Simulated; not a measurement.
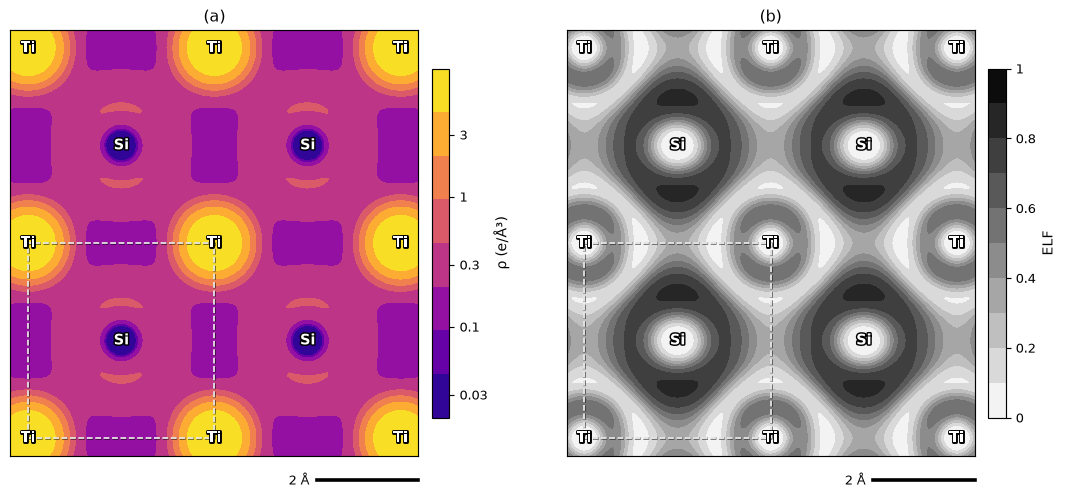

Figure 1: TiSi. (a) valence charge density (pseudo); (b) ELF on the (010) plane of the conventional cell.

Space group Cmmm; a structure from a database of computed crystals, not necessarily the ambient phase; computed pressure about −5 GPa in this cell.

Level of theory: Kohn-Sham DFT of a periodic cell, PBE, JTH PAW.

The density is the valence pseudo-density of a PAW calculation; it isn't the true density close to the nuclei.

What do the fields say about this system?

Answer. The plane passes through Ti and Si nuclei. Ti–Si (2.66 Å): ρ at the midpoint is about 0.28 e/Å³; the ELF peaks at about 0.75 in the valence shell of Si, 0.9 Å from its nucleus, and is about 0.40 at the midpoint. Between the atoms the lowest density in this plane is 0.15 e/Å³. The features right at Ti lie inside the PAW spheres, where the map follows smoothed inner orbitals and isn't to be read closely.

Does the calculation give a band gap?

Answer. It is gapless in this calculation (a metal or semimetal).

The PBE single point behind this (2 atoms in its input) needed 12 s of wall time on 2 threads of Arm Neoverse V1, with a peak memory of 0.52 GiB. The host was shared, so the time is rough. The program was a development build.
